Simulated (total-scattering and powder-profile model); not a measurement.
# Peak widths in the powder pattern of MnAl₂O₄: size and strain

MnAl₂O₄, cubic, space group Fd3̄m (No. 227); a = 8.187 Å (computed by DFT). The lines were simulated for Cu Kα₁ and Kα₂ radiation with everything equal but the crystallites: large ones, ones of 20 nm and 12 nm, and ones with a microstrain of 0.1 %. The left panel shows the shape that the simulation gives one line, without its neighbours; the right one shows the widths of all lines. All widths are those of the Kα₁ line alone; the Kα₂ line beside it widens the peak that is measured.

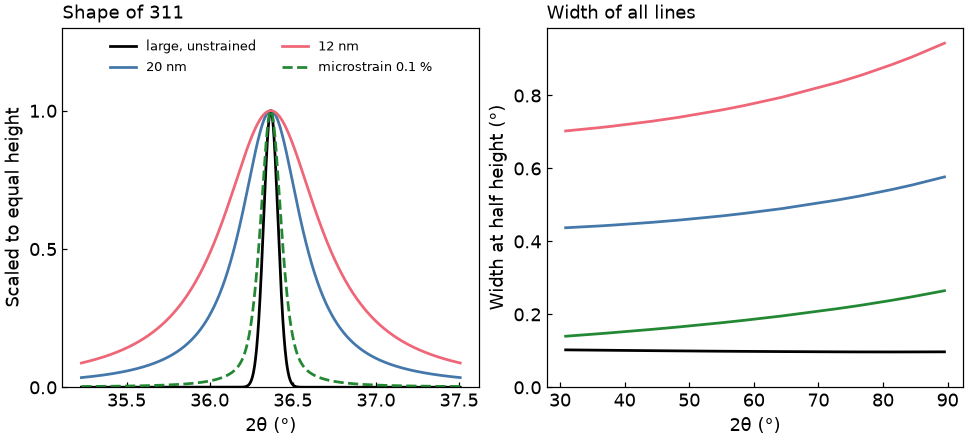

(311) at 36.4° is 0.102° wide for large, unstrained crystallites, which is the instrument's share, and 0.712° for crystallites of 12 nm. Scherrer's formula D = 0.9λ/(β cos θ), with the difference of 0.611° as β, gives 13.7 nm against the 12 nm put in; the two widths don't simply add, since the instrument's part is Gaussian and that of the size Lorentzian. Microstrain, a spread of the lattice constants, broadens lines by 4ε tan θ and so acts most at high angles (0.140° to 0.265° wide over this range at 0.1 %), while the size broadens them by 1/cos θ, nearly evenly at low angles. That difference tells the two apart.
